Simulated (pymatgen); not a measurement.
# CsGeI₃: X-ray and neutron lines compared

CsGeI₃ (space group Cm, No. 8), with a = 8.707 Å, b = 8.448 Å, c = 6.128 Å and β = 93.0° (computed by DFT). The two patterns below are simulations from the same structure, for X-rays of 0.6725 Å and neutrons of 1.494 Å (without magnetic scattering). The axis Q = 4π sin θ/λ doesn’t depend on the wavelength, so lines of the same planes stand at the same place.

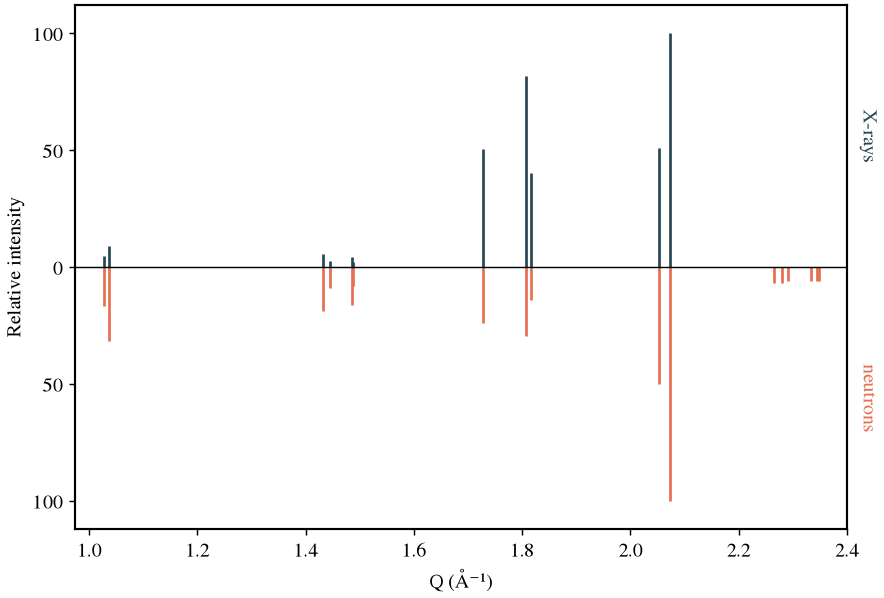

(220), at d = 3.030 Å, is the strongest line with both in the range shown. (021) goes from 82 % with X-rays to 29 % with neutrons. X-rays scatter from electrons, so Cs with 55 of them outweighs Ge with 32, and the atoms' scattering falls off towards high Q. Neutrons scatter from nuclei, without such a fall-off, and with scattering lengths that have nothing to do with the number of electrons: 5.4 fm for Cs, 5.3 fm for I and 8.2 fm for Ge. The X-ray pattern was computed with B factors of 0.8 to 0.9 Å², the neutron pattern with the atoms at rest. Both patterns are scaled to their strongest line in the range shown; lines under about 2 % are missing. The run says nothing on whether this crystal structure is the stable one.

Measured cost of the runs behind these results (pymatgen, CsGeI3), all on 1 thread of Arm Neoverse N1, shared host:

| run | wall time |
| --- | --- |
| X-ray powder pattern | 2.7 s |
| neutron powder pattern | 2.8 s |
